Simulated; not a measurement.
# Infrared spectrum of ScF₃ from first principles

ScF₃, cubic, space group Pm3̄m (No. 221); a = 3.970 Å. The modes were computed with LDA by linear response (a plane-wave cutoff of 1143 eV and 6 × 6 × 6 k-points). Each line is drawn with a width of 12 cm⁻¹, chosen for the plot; the lines are those of transverse modes, and the longitudinal ones of polar modes lie higher.

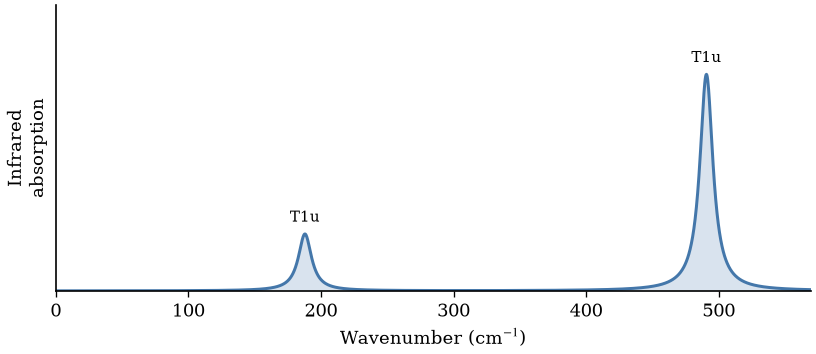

The primitive cell has four atoms, so there are 9 optical modes at the zone centre; they fall on three frequencies. The strongest infrared line is the T1u one at 490.7 cm⁻¹. The vibrations raise the dielectric constant from 2.27 (electrons alone) to 7.87.

| frequency (cm⁻¹) | modes | symmetry | infrared (strongest = 100) |
| --- | --- | --- | --- |
| 124.2 | 3 | T2u | 0 |
| 187.9 | 3 | T1u | 26 |
| 490.7 | 3 | T1u | 100 |

Cost of the run (DFPT phonons, LDA, ScF3, 4 atoms, k-mesh 6×6×6, cutoff 1142.9 eV): 40 s of wall time on 4 threads of Intel Xeon Platinum 8559C (Emerald Rapids), shared host.
